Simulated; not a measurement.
## Run report: ZnCu, single-point calculation

- system: ZnCu (R3m, 2 atoms in the cell)
- method: DFT, PBE, plane waves, PAW, spin-polarised

The structure derives from an entry of the Crystallography Open Database. Figures and captions count atoms from 1; the log counts them from 0 in places.

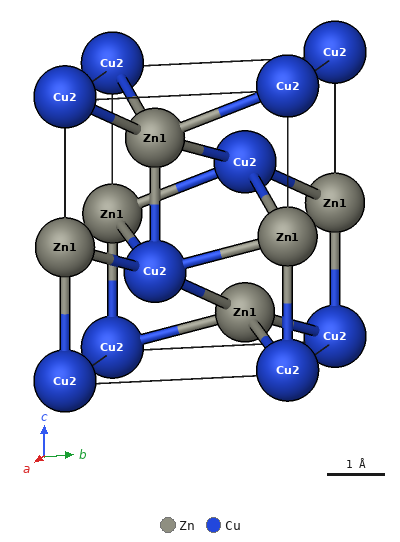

The structure as given in the input (ball-and-stick view of the cell 3 times as large as that of the calculation, set on its symmetry axes, seen slightly off an axis; atoms are numbered from 1 in the order of the input). An atom can appear more than once, as a periodic image.

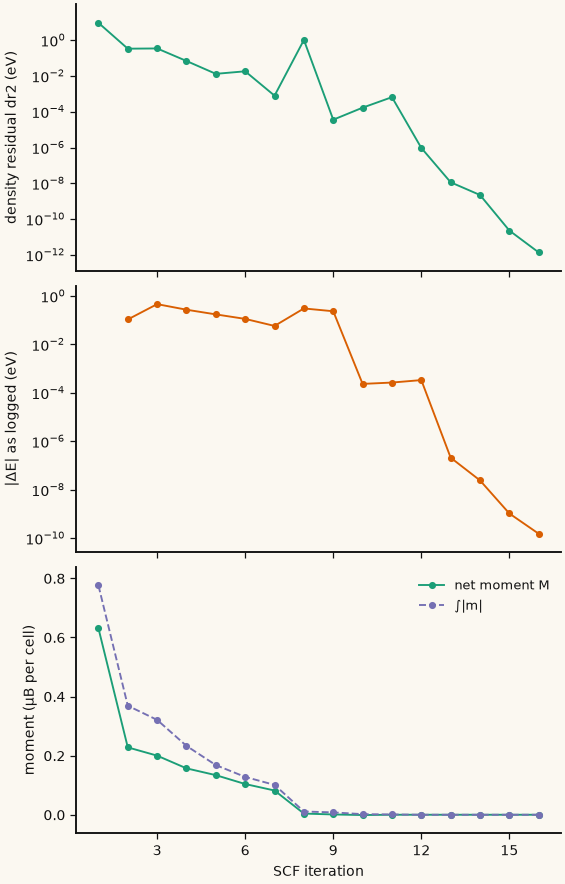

Convergence of the self-consistent field: density residual dr2, size of the energy change and magnetic moment against the SCF iteration. The residual falls unevenly and jumps up by a factor of two or more 3 times on the way down. The net moment goes from 0.6 to 0.0 μB per cell, and ∫|m| falls to zero.

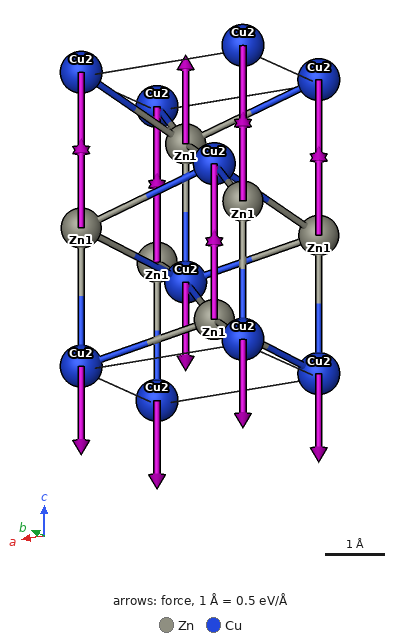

Forces on the atoms as pink arrows (ball-and-stick view of the cell 3 times as large as that of the calculation, set on its symmetry axes, seen at an oblique angle; atoms are numbered from 1 in the order of the input). The largest act on Zn1 (0.78 eV/Å); Cu2 (0.78 eV/Å). The geometry is not a stationary point of this energy.

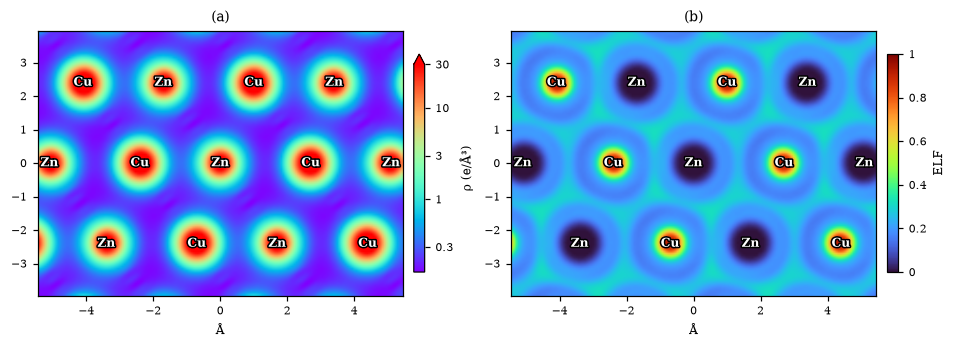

(a) valence charge density (pseudo); (b) electron localisation function on the (110) plane of the conventional cell. The section cuts through Zn and Cu sites. Zn–Cu (2.40 Å): the density is about 0.34 e/Å³ at the midpoint; the ELF is about 0.25 at the midpoint (no shared electron pair). Zn–Cu (2.50 Å): ρ is about 0.29 e/Å³ halfway; the ELF is about 0.25 at the midpoint; no shared electron pair. Zn–Cu (2.61 Å): ρ at the midpoint is about 0.24 e/Å³; the ELF is about 0.25 at the midpoint (no shared electron pair). Away from the nuclei the density in this plane falls to 0.16 e/Å³ at its lowest. The strong features right at Cu lie inside the PAW spheres (semicore, d or f shells) and say nothing about bonding. The fields are those of the smooth PAW valence density.

The input and output of the run follow.

## Input file
```yaml
crystal:
  lattice:
    - [2.945, 0.0, 0.0]
    - [0.0, 2.945, 0.0]
    - [0.0, 0.0, 2.945]
  atoms:
    - { symbol: Zn, position: [0.485, 0.485, 0.485], spin: 2.0 }
    - { symbol: Cu, position: [0.015, 0.015, 0.015], spin: 3.0 }
kpoints:
  mp_grid: { grid: [10, 10, 10] }
scf:
  occupations: { method: fermi_dirac, width: 0.05 }
  initial_density: { chi_scale: 0.3 }
hamiltonian:
  xc: pbe
  pseudopotentials: { kind: paw }
output:
  forces: true
  stress: true
  eigenvalues: true
  populations: true
  write_density: true
  write_potential: true
  elf: true
  volumetric_format: npy
magnetization:
  spin_polarized: true
```

Launched with:
```bash
dft run input.yaml --threads 1 --pin off --max-ram 2048MiB --backend cpu --events-out ev --progress --plain --runs-dir out
```

## What the program printed
```
Engine: dft, aarch64-unknown-linux-gnu
Pseudopotentials: kind: paw
Pseudopotential: Zn, paw, valence charge 12, recommended cutoff 420 eV (normal), Zn.paw
Pseudopotential: Cu, paw, valence charge 19, recommended cutoff 420 eV (normal), Cu.paw
Functional definition: PBE
  parameter kappa = 0.804
  parameter beta = 0.06672455060314922
  exchange = pbe_x(kappa = kappa, mu = beta*pi^2/3)
  correlation = pbe_c(beta = beta)
Crystal: 2 atoms, lattice volume = 25.542 Å³
Basis set: ecut = 420 eV, 485 PW (Γ), exchange–correlation on 40×40×40 points (8 copies of the dense FFT grid, shifted against one another)
Bands: 22, of which v1, the nominal top of the filled ones, is band 16 counted from 1 (15 counted from 0)
Symmetry: 6 space group operations
Space group: R3m (ITA 160), of the structure as read, at distance tolerance 2.9e-5 Å
Magnetic group: BNS 160.65 (UNI 1295), of the structure as read, at distance tolerance 2.9e-5 Å
k-points: 116 of 1000 (time reversal used)
Non-local potential: Zn, projectors of the file, l = 0: 2, l = 1: 2, l = 2: 3, l = 3: 1
Non-local potential: Cu, projectors of the file, l = 0: 3, l = 1: 2, l = 2: 3, l = 3: 1
PAW form: soft (Blöchl's): semilocal exchange-correlation on the pseudo side does not see the compensation charge
PAW one-centre angular grid: Zn, 590 points (default); XC on 64 Gauss nodes
PAW one-centre angular grid: Cu, 590 points (default); XC on 64 Gauss nodes
Initial density: superposition of atomic densities (chi_scale 0.3, normalization cell)
Starting moments: Σ|m| = 5 μB on 2 of 2 sites
Initial wavefunctions: pseudopotential atomic-orbital guess
Functional: x = pbe(κ = 0.804, μ = 0.2195149727645171), c = pbe(β = 0.06672455060314922)
SCF iter   1: F=—  HF=-9943.055953 eV  |F-HF|=—  |Δ(HF+E_count)|=         —  Δρ=3.82e-1 (↑3.82e-1 ↓1.99e-1)  dr2=9.34e0  dr2_m=1.85e1  M=0.631 μB ∫|m|=0.776 μB  β_m=0.30  ethr=3.10e-3  ⟨swp⟩=5.3  Hψ=21195  notcnv=0
preconditioner: auto → none  [metal: Δε(μ)=0.018 eV  Ē_g=14.201 eV  σ=0.050 eV  W_gap=0.09  n_scr=6 (ndim 8)  ℏωp=35.2 eV  f_vac=0.000  D(μ)=1.36/eV (n_scr^D=18)  sad-step TF]
SCF iter   2: F=—  HF=-9943.164009 eV  |F-HF|=—  |Δ(HF+E_count)|=   1.08e-1  Δρ=2.37e-1 (↑2.33e-1 ↓2.37e-1)  dr2=3.36e-1  dr2_m=1.28e1  M=0.228 μB ∫|m|=0.369 μB  β_m=0.30  ethr=3.10e-3  ⟨swp⟩=2.9  Hψ=12484  notcnv=0  defer=361
SCF iter   3: F=—  HF=-9943.627876 eV  |F-HF|=—  |Δ(HF+E_count)|=   4.64e-1  Δρ=1.81e-1 (↑1.81e-1 ↓1.55e-1)  dr2=3.46e-1  dr2_m=6.58e0  M=0.200 μB ∫|m|=0.321 μB  β_m=0.30  ethr=1.08e-3  ⟨swp⟩=3.6  Hψ=12023  notcnv=0  defer=378
SCF iter   4: F=—  HF=-9943.900459 eV  |F-HF|=—  |Δ(HF+E_count)|=   2.73e-1  Δρ=1.29e-1 (↑1.29e-1 ↓1.19e-1)  dr2=6.90e-2  dr2_m=3.61e0  M=0.157 μB ∫|m|=0.233 μB  β_m=0.30  ethr=1.08e-3  ⟨swp⟩=2.0  Hψ=8054  notcnv=0  defer=377
SCF iter   5: F=—  HF=-9944.075861 eV  |F-HF|=—  |Δ(HF+E_count)|=   1.75e-1  Δρ=9.64e-2 (↑8.75e-2 ↓9.64e-2)  dr2=1.32e-2  dr2_m=1.98e0  M=0.134 μB ∫|m|=0.168 μB  β_m=0.30  ethr=2.22e-4  ⟨swp⟩=2.2  Hψ=7513  notcnv=0  defer=377
SCF iter   6: F=—  HF=-9944.189678 eV  |F-HF|=—  |Δ(HF+E_count)|=   1.14e-1  Δρ=7.28e-2 (↑6.33e-2 ↓7.28e-2)  dr2=1.83e-2  dr2_m=1.08e0  M=0.104 μB ∫|m|=0.128 μB  β_m=0.30  ethr=4.27e-5  ⟨swp⟩=2.2  Hψ=7662  notcnv=0  defer=377
Mixer restart at iter 6: flushing history
spin-set hold released at iteration 6 (site moments contracting): the magnetisation degrees of freedom join the quasi-Newton model from the next iteration; the mixer history was flushed
SCF iter   7: F=—  HF=-9944.248127 eV  |F-HF|=—  |Δ(HF+E_count)|=   5.84e-2  Δρ=5.01e-2 (↑5.01e-2 ↓5.01e-2)  dr2=7.96e-4  dr2_m=5.88e-1  M=0.082 μB ∫|m|=0.101 μB  β_m=0.65  ethr=4.27e-5  ⟨swp⟩=2.4  Hψ=7445  notcnv=0  defer=377
SCF iter   8: F=—  HF=-9944.556239 eV  |F-HF|=—  |Δ(HF+E_count)|=   3.08e-1  Δρ=4.42e-2 (↑3.48e-2 ↓4.42e-2)  dr2=1.03e0  dr2_m=5.50e-3  M=0.004 μB ∫|m|=0.011 μB  β_m=0.65  ethr=2.57e-6  ⟨swp⟩=4.3  Hψ=16159  notcnv=0  defer=377
SCF iter   9: F=—  HF=-9944.320300 eV  |F-HF|=—  |Δ(HF+E_count)|=   2.36e-1  Δρ=2.17e-3 (↑2.17e-3 ↓2.03e-3)  dr2=3.61e-5  dr2_m=1.02e-3  M=0.001 μB ∫|m|=0.008 μB  β_m=0.82  ethr=2.57e-6  ⟨swp⟩=4.4  Hψ=16335  notcnv=0  defer=376
SCF iter  10: F=—  HF=-9944.320535 eV  |F-HF|=—  |Δ(HF+E_count)|=   2.36e-4  Δρ=8.57e-4 (↑4.78e-4 ↓8.57e-4)  dr2=1.70e-4  dr2_m=4.11e-5  M=-0.001 μB ∫|m|=0.002 μB  β_m=0.89  ethr=1.17e-7  ⟨swp⟩=2.4  Hψ=10552  notcnv=0  defer=376
SCF iter  11: F=—  HF=-9944.320803 eV  |F-HF|=—  |Δ(HF+E_count)|=   2.68e-4  Δρ=1.11e-3 (↑1.11e-3 ↓1.04e-3)  dr2=6.57e-4  dr2_m=1.89e-6  M=-0.000 μB ∫|m|=0.001 μB  β_m=0.62  ethr=1.17e-7  ⟨swp⟩=3.0  Hψ=9970  notcnv=0  defer=376  recentre
SCF iter  12: F=—  HF=-9944.320465 eV  |F-HF|=—  |Δ(HF+E_count)|=   3.39e-4  Δρ=5.00e-5 (↑5.00e-5 ↓3.54e-5)  dr2=9.57e-7  dr2_m=9.27e-8  M=-0.000 μB ∫|m|=0.000 μB  β_m=0.71  ethr=1.17e-7  ⟨swp⟩=3.1  Hψ=9067  notcnv=0  defer=376
SCF iter  13: F=—  HF=-9944.320464 eV  |F-HF|=—  |Δ(HF+E_count)|=   2.12e-7  Δρ=8.02e-6 (↑6.22e-6 ↓8.02e-6)  dr2=1.15e-8  dr2_m=9.24e-9  M=-0.000 μB ∫|m|=0.000 μB  β_m=0.80  ethr=3.23e-10  ⟨swp⟩=11.6  Hψ=37622  notcnv=0
SCF iter  14: F=—  HF=-9944.320464 eV  |F-HF|=—  |Δ(HF+E_count)|=   2.44e-8  Δρ=2.65e-6 (↑1.80e-6 ↓2.65e-6)  dr2=2.24e-9  dr2_m=7.15e-10  M=-0.000 μB ∫|m|=0.000 μB  β_m=0.75  ethr=3.70e-11  ⟨swp⟩=6.9  Hψ=26133  notcnv=0
SCF iter  15: F=—  HF=-9944.320464 eV  |F-HF|=—  |Δ(HF+E_count)|=   1.05e-9  Δρ=5.56e-7 (↑5.56e-7 ↓4.48e-7)  dr2=2.31e-11  dr2_m=5.48e-11  M=-0.000 μB ∫|m|=0.000 μB  β_m=0.84  ethr=7.23e-12  ⟨swp⟩=6.4  Hψ=24511  notcnv=0
SCF iter  16: F=-9944.320464 eV  HF=-9944.320464 eV  |F-HF|=7.28e-12  |Δ(HF+E_count)|=  1.53e-10  Δρ=1.47e-7 (↑1.47e-7 ↓1.29e-7)  dr2=1.38e-12  dr2_m=4.17e-12  M=-0.000 μB ∫|m|=0.000 μB  ethr=1.00e-12  ⟨swp⟩=5.2  Hψ=20246  notcnv=0
SCF 1 converged in 16 iterations: F = -9944.320464 eV  dr2 = 1.38e-12
  greatest PAW one-centre occupation: 1.000 electrons in one spin orbital (limit 2), on the Cu atom at site 1 (counted from 0), in its partial waves of l = 0
WARN: the starting moments were not kept: the SCF closed with an absolute magnetisation of 2.2e-6 μB, where they sum to 5 μB in size (2 sites). That is at most 0.1 of that sum. Measured as dr2_m measures the in/out step, that magnetisation stands 9.7e-13 eV from none, at or under the dr2_threshold of 1.0e-7 eV: it is no larger than a step whose dr2_m would equal this threshold. The system may hold no moment; this SCF shows only that its start led to no more than that. To try another start: raise the starting moments (crystal.atoms[].spin, magnetization.per_species, magnetization.initial_magnetization, or on a non-collinear deck that types none of these the spinor_matrix: blocks that start its atoms; where the total moment is fixed, keep their sum and leave initial_magnetization as it is; typed ones take the place of any that the run laid by itself, positive ones on a crystal's lanthanoids without a Hubbard term where scf.initial_density.shell_occupations: [] is typed) or, if the notice of its spin-set hold's release reads "site moments contracting" or "site moments show no strong build", lengthen the hold (scf.mixing.spin_hold: { on: { confirm: 4 } }). Each may lead to a state that holds a moment. A second SCF, from the converged charge density, with the starting moments and any scf.initial_density.shell_occupations laid on it anew, would have followed, and was not run: the deck does not ask for one (magnetization.retry_lost_moments is false, the default). To let it run, set magnetization.retry_lost_moments: true and run the deck again, where that key's refused combinations let it; where memory then withholds it, that run's warning says so.
SCF converged after 16 iterations
Magnetization: -0.0000 μB (15.5000 up, 15.5000 down)
Absolute magnetization: 0.0000 μB (∫|ρ↑−ρ↓|, with the PAW one-centre terms)
Spin contamination: 0.0000 ħ² per cell (⟨S²⟩ above its minimum at these occupations)
Per-site moments (μB) at R_I (Å): [(-8.654849305804434e-8, 0.9889349766847904), (-4.896545499680721e-9, 0.9889349766847904)]
Free energy (F): -9944.320464 eV
Harris-Foulkes:  -9944.320464 eV  (|F-HF|=7.28e-12)
Internal energy: -9944.314243 eV  (E = F + TS)
E sigma→0 (E₀):  -9944.317354 eV
Entropy (-TS):   -0.006222 eV (-3.111 meV/atom)
Fermi energy:    14.603226 eV
--- Per-component energies (eV) ---
  E_band       = -318.111903
  E_kinetic    = 431.847928
  E_local      = -5803.762135  (includes V_loc(G=0)·N_el)
  E_nonlocal   = 1001.172409
  E_hartree    = 2533.228531
  E_xc         = -227.859435
  E_vxc        = -169.014435  (∫ρ·V_xc dr)
  E_paw        = -3488.331777  (= ΣΔE_a)
  E_vpaw       = -844.812760  (= ΣTr[D̂ρ^β])
  E_aug_tail   = -0.000025  (compensation charges beyond the density's cutoff)
  E_ewald      = -4390.609739
  E_smearing   = -0.006222  (= −TS)
  E_closure    = 0.000000  (closes the sum)
  Σ components = -9944.320464   (vs F -9944.320464, Δ=0.00e0)
--- Forces (eV/Å), atoms counted from 1 ---
  atom   1  Zn     0.44998944     0.44998944     0.44998944
  atom   2  Cu    -0.44998932    -0.44998932    -0.44998932
  max |Σ_I F_I| component: 1.29e-7 eV/Å
--- Stress (GPa, compression-positive) ---
        3.692671       0.939261       0.939261
        0.939261       3.692671       0.939261
        0.939261       0.939261       3.692671
  P = ⅓ Tr σ = 3.6927 GPa (36.927 kbar)
--- Band table (eV; the first three rows and the last of 232) ---
  k-point 0 ↑: bands = ["-98.4942", "-55.8686", "-55.8613", "-55.8613", "4.1442", "6.6793", "6.6793", "7.3607", "7.3899", "7.3899", "10.9334", "10.9334", "11.7918", "11.7918", "11.7990", "20.7325", "20.7465", "20.7465", "25.7064", "25.7064", "26.6455", "37.6751"]
  k-point 1 ↑: bands = ["-98.4941", "-55.8689", "-55.8619", "-55.8612", "4.3249", "6.6992", "6.7183", "7.3498", "7.3731", "7.3922", "10.9236", "10.9492", "11.7353", "11.7362", "11.7891", "19.1989", "21.0107", "21.0171", "25.8009", "26.2713", "28.0082", "36.0096"]
  k-point 2 ↑: bands = ["-98.4940", "-55.8700", "-55.8631", "-55.8611", "4.8539", "6.7518", "6.8300", "7.3118", "7.3292", "7.4076", "10.8982", "10.9674", "11.5887", "11.5945", "11.7739", "16.6781", "21.7940", "21.7950", "26.0876", "26.5853", "31.3763", "33.6426"]
  k-point 115 ↓: bands = ["-98.4926", "-55.8768", "-55.8696", "-55.8696", "6.7898", "6.8015", "6.8015", "7.6839", "7.6839", "10.2048", "10.2228", "10.2228", "12.0542", "12.0542", "18.1604", "18.4783", "18.5930", "18.5930", "19.2765", "19.2765", "19.6176", "20.5964"]
--- Löwdin populations: 2 sites ---
  site symbol       q [e]    m [muB]
     0     Zn     11.2212    -0.0000
     1     Cu     19.0801    -0.0000
  spilling = 0.022539 (of n_electrons = 31.000000)
```

## File populations.tsv
```
# site	symbol	l	j	q_up	q_dn
# orbitals = lowdin
# n_electrons = 31.000000
# spilling = 0.022539
0	Zn	0_4S	-	0.627217	0.627217
0	Zn	2_3D	-	4.983369	4.983369
1	Cu	0_3S	-	0.999155	0.999155
1	Cu	0_4S	-	0.627410	0.627411
1	Cu	1_3P	-	2.999678	2.999678
1	Cu	2_3D	-	4.913818	4.913818
```

## File rho_z.tsv
```
# z_ang	rho[e/angstrom^3]	rho_spin[e/angstrom^3]
# format = dft-planar-average/11
# lattice	2.945000000	0.000000000	0.000000000
# lattice	0.000000000	2.945000000	0.000000000
# lattice	0.000000000	0.000000000	2.945000000
# sites	2
# site	30	1.428325000	1.428325000	1.428325000
# site	29	0.044175000	0.044175000	0.044175000
0.000000	3.079190e0	-1.466592e-7
0.147250	2.877911e0	-1.549694e-7
0.294500	1.957687e0	-2.121443e-7
0.441750	1.095636e0	-2.579054e-7
0.589000	6.251191e-1	-2.767167e-7
0.736250	4.538421e-1	-2.771552e-7
0.883500	4.680965e-1	-2.603543e-7
1.030750	6.832439e-1	-2.302361e-7
1.178000	1.166582e0	-1.997134e-7
1.325250	1.736536e0	-1.784027e-7
1.472500	1.864613e0	-1.679663e-7
1.619750	1.398091e0	-1.675056e-7
1.767000	8.192526e-1	-1.777126e-7
1.914250	4.816012e-1	-1.976420e-7
2.061500	3.509175e-1	-2.235612e-7
2.208750	3.341643e-1	-2.499077e-7
2.356000	4.317192e-1	-2.711843e-7
2.503250	7.287719e-1	-2.799620e-7
2.650500	1.373668e0	-2.601894e-7
2.797750	2.347048e0	-2.025156e-7
```

## File v_z.tsv
```
# z_ang	v_es[eV]	v_tot_up[eV]	v_tot_dn[eV]
# format = dft-planar-average/11
# xc	pbe
# density_cutoff_ev	1680
# datasets	Zn=:simpson_from_first_knot:soft	Cu=:simpson_from_first_knot:soft
# lattice	2.945000000	0.000000000	0.000000000
# lattice	0.000000000	2.945000000	0.000000000
# lattice	0.000000000	0.000000000	2.945000000
# sites	2
# site	30	1.428325000	1.428325000	1.428325000
# site	29	0.044175000	0.044175000	0.044175000
0.000000	3.516717e0	-8.989619e0	-8.989627e0
0.147250	3.539301e0	-8.971560e0	-8.971567e0
0.294500	4.259740e0	-8.005314e0	-8.005321e0
0.441750	5.596909e0	-6.318339e0	-6.318345e0
0.589000	6.877257e0	-4.717701e0	-4.717707e0
0.736250	7.544087e0	-3.936053e0	-3.936058e0
0.883500	7.430063e0	-4.296899e0	-4.296904e0
1.030750	6.583194e0	-5.618626e0	-5.618630e0
1.178000	5.558351e0	-7.119984e0	-7.119988e0
1.325250	4.921241e0	-8.045938e0	-8.045943e0
1.472500	4.886096e0	-8.082048e0	-8.082053e0
1.619750	5.502345e0	-7.183995e0	-7.184000e0
1.767000	6.669543e0	-5.467546e0	-5.467551e0
1.914250	8.136321e0	-3.281150e0	-3.281154e0
2.061500	9.521462e0	-1.291493e0	-1.291497e0
2.208750	1.016035e1	-4.752184e-1	-4.752234e-1
2.356000	9.450816e0	-1.411587e0	-1.411593e0
2.503250	7.555860e0	-3.727566e0	-3.727573e0
2.650500	5.571704e0	-6.219978e0	-6.219986e0
2.797750	4.196633e0	-8.049237e0	-8.049245e0
```

## Summary

| quantity | value |
| --- | --- |
| outcome | converged |
| space group (tolerance 0.01 Å) | R3m (160) |
| electrons treated | 31 |
| free energy | −9944.3205 eV |
| Fermi energy | 14.603 eV |
| net moment of the cell | 0.00 μB |
| integrated absolute moment | 0.00 μB |
| pressure | 3.69 GPa |
| largest force (length of the vector) | 0.779 eV/Å |
| hardware | 1 thread of Arm Neoverse V1, 112 GiB of memory available, shared host |
| wall time | 38 s |
| peak memory | 0.39 GiB |

## Notes

Settings chosen away from the usual ones: scf.initial_density.chi_scale = 0.3, magnetization = {"spin_polarized": true}. The program warns: some starting moments were not kept.
